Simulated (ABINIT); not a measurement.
# Electron bands of Li₃ClO

Li₃ClO, cubic, space group Pm3̄m (No. 221), a = 3.908 Å. These bands were taken from a PBEsol calculation by ABINIT (a plane-wave cutoff of 980 eV). Dots are the computed points. Zero is the top of the valence band.

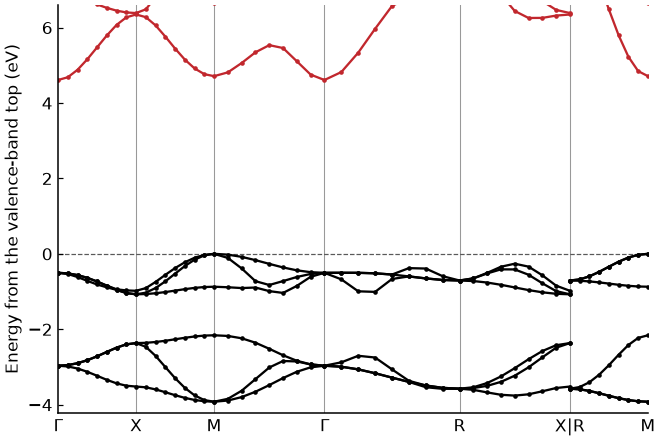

On the lines shown, the highest filled state is at M, the lowest empty one at Γ. That makes an indirect gap of 4.61 eV. Vertical transitions start at 4.71 eV, at M. The top valence bands (3 of them) reach down to −1.1 eV. A gap of 1.1 eV parts them from the next set. PBEsol as a rule gives too small a gap, so the measured one is probably larger.

Measured cost of this study's runs, whether or not they are used above (ABINIT, PBEsol, Li3ClO, 5 atoms, cutoff 36 Ha), all on 8 MPI ranks of Arm Neoverse V1, shared host:

| run | k-mesh | wall time |
| --- | --- | --- |
| SCF | 6×6×6 | 10 s |
| bands | – | 12 s |

Each time is that of one step. Some steps read the files of earlier runs, which need not all be listed here.
